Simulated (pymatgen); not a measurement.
# EuSe: X-ray and neutron lines compared

EuSe (space group Fm3̄m, No. 225); a = 6.191 Å. The two patterns below are simulations from the same structure, for Mo Kα radiation (0.7107 Å) and neutrons of 1.1545 Å (without magnetic scattering). The axis d doesn’t depend on the wavelength, so lines of the same planes stand at the same place.

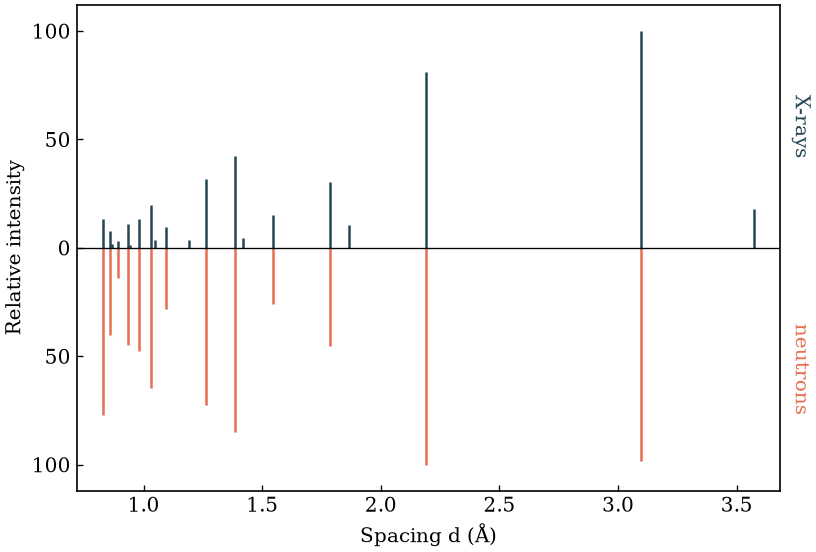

In the range that both cover, (200) (d = 3.095 Å) is the strongest line with X-rays and (220) (d = 2.189 Å) with neutrons. (642) goes from 14 % with X-rays to 77 % with neutrons. X-rays scatter from electrons, so Eu with 63 of them outweighs Se with 34, and the atoms' scattering falls off towards small d. Neutrons scatter from nuclei, without such a fall-off, and with scattering lengths that have nothing to do with the number of electrons: 7.2 fm for Eu and 8.0 fm for Se. Both patterns are scaled to their strongest line in the range shown; lines under about 0.5 % are missing.

Wall times of the underlying runs (pymatgen, EuSe), all on 1 thread of Arm Neoverse V2, shared host:

| run | wall time |
| --- | --- |
| X-ray powder pattern | 1.4 s |
| neutron powder pattern | 1.4 s |
